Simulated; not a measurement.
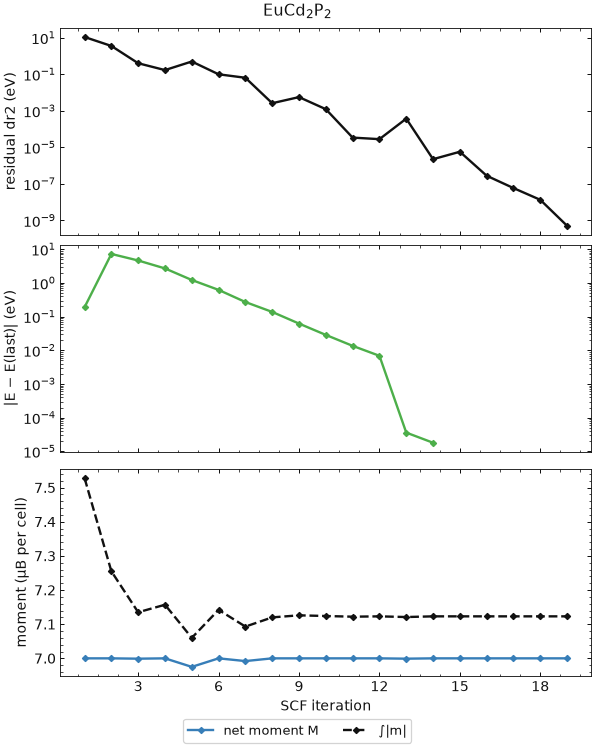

The plot shows the SCF iterations of a calculation: density residual dr2, distance of the Harris–Foulkes energy from its last value, magnetic moments. Energy differences below 3 × 10⁻⁶ eV aren't drawn. dr2 is the charge part; the magnetisation has a residual of its own.

EuCd2P2 (5 atoms in the cell), run with an electronic-structure code.

```
crystal:
  lattice:
    - [4.3588000564, 0.0, 0.0]
    - [-2.1794000282, 3.7748315788, 0.0]
    - [0.0, 0.0, 7.0940402191]
  atoms:
    - { symbol: Cd, position: [0.6666666667, 0.3333333333, 0.360774713] }
    - { symbol: Cd, position: [0.3333333333, 0.6666666667, 0.639225287] }
    - { symbol: Eu, position: [0.0, 0.0, 0.0], spin: 7.45 }
    - { symbol: P, position: [0.6666666667, 0.3333333333, 0.7563986063] }
    - { symbol: P, position: [0.3333333333, 0.6666666667, 0.2436013937] }
basis:
  ecutwfc: 420
kpoints:
  mp_grid: { grid: [9, 9, 4] }
hamiltonian:
  xc: rpbe
scf:
  occupations: { method: tetrahedron_uncorrected }
  lower_state_search: "off"
  initial_density: { chi_scale: 0.0 }
output:
  forces: true
  eigenvalues: true
  stress: true
magnetization:
  spin_polarized: true
```

Launched with:
```bash
dft run input.yaml --threads 8 --pin off --max-ram 14336MiB --backend cpu --events-out ev --progress --plain --runs-dir out
```

Was self-consistency reached?

The run converged; it took 19 iterations. The residual falls unevenly and jumps up by a factor of two or more 4 times on the way down. The program keeps the magnetisation out of the quasi-Newton mixer until iteration 11 and then restarts the mixer with it. From the first spectrum the program read the system as an insulator and chose the Resta preconditioner.

How do the moments develop?

The net moment stays at 7.0 μB per cell. ∫|m| ends at 7.1 μB.

The run behind this (5 atoms in its input) needed 9.4 s of wall time on 8 threads of Arm Neoverse V1, with a peak memory of 0.77 GiB. The host was shared with other jobs. The program was a development build.
